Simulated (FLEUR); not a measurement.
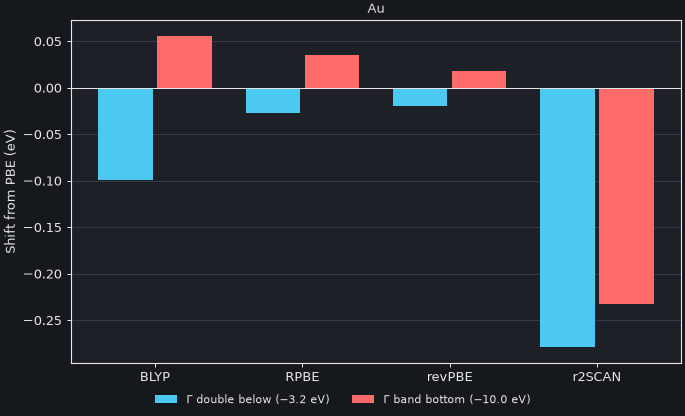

Levels near the Fermi level of fcc Au, space group Fm-3m, 1 atom in the primitive cell (cubic a = 4.070 Å), a metal, by five methods on one cell, as shifts from PBE. Each level is counted from the Fermi level of its run and named by k point, degeneracy (spin aside) and side; the legend gives its PBE energy; the band bottom is the lowest valence level above the core-like shells.

> Which method departs most from PBE, and how?

r2SCAN: it moves Γ double below by −0.28 eV and Γ band bottom by −0.23 eV. At these levels the other methods stay within 0.10 eV of PBE.

> How does the occupied bandwidth compare?

The Fermi level lies 9.97 eV (BLYP), 10.02 eV (PBE), 9.99 eV (RPBE), 10.01 eV (revPBE) and 10.26 eV (r2SCAN) above the band bottom.

| method | Γ double below (eV) | Γ band bottom (eV) |
| --- | --- | --- |
| BLYP | −3.33 | −9.97 |
| PBE | −3.23 | −10.02 |
| RPBE | −3.26 | −9.99 |
| revPBE | −3.25 | −10.01 |
| r2SCAN | −3.51 | −10.26 |

Settings. BLYP: all-electron, 11×11×11 k mesh, Fermi-Dirac smearing of 0.05 eV (FLEUR MaX-R8.1 (later development tree)). PBE: all-electron, 11×11×11 k mesh, Fermi-Dirac smearing of 0.05 eV (FLEUR MaX-R8.1 (patched build s14)). RPBE: all-electron, 11×11×11 k mesh, Fermi-Dirac smearing of 0.05 eV (FLEUR MaX-R8.1 (later development tree)). revPBE: all-electron, 11×11×11 k mesh, Fermi-Dirac smearing of 0.05 eV (FLEUR MaX-R8.1 (later development tree)). r2SCAN: all-electron, 11×11×11 k mesh, Fermi-Dirac smearing of 0.05 eV (FLEUR). No run carries moments or holds spin-orbit coupling.

Spin-orbit coupling is left out, which matters for Au. r2SCAN: the meta-GGA is that of a development version, with a GGA for the radial functions and cores and without core tails. The Fermi levels are those of this mesh and smearing.

Wall-clock times: BLYP band structure, 6.5 s; PBE band structure, 8.4 s; revPBE band structure, 10 s; RPBE band structure, 11 s; r2SCAN band structure, 16 s. They ran on one thread of various AMD EPYC and Arm Neoverse processors. Launch command of the longest: `inpgen -f crystal.txt -profile fastHighL; fleur_MPI; fleur_MPI (bands)`. The times give a sense of scale, and aren't a controlled comparison. The hosts were shared, so the times are rough.
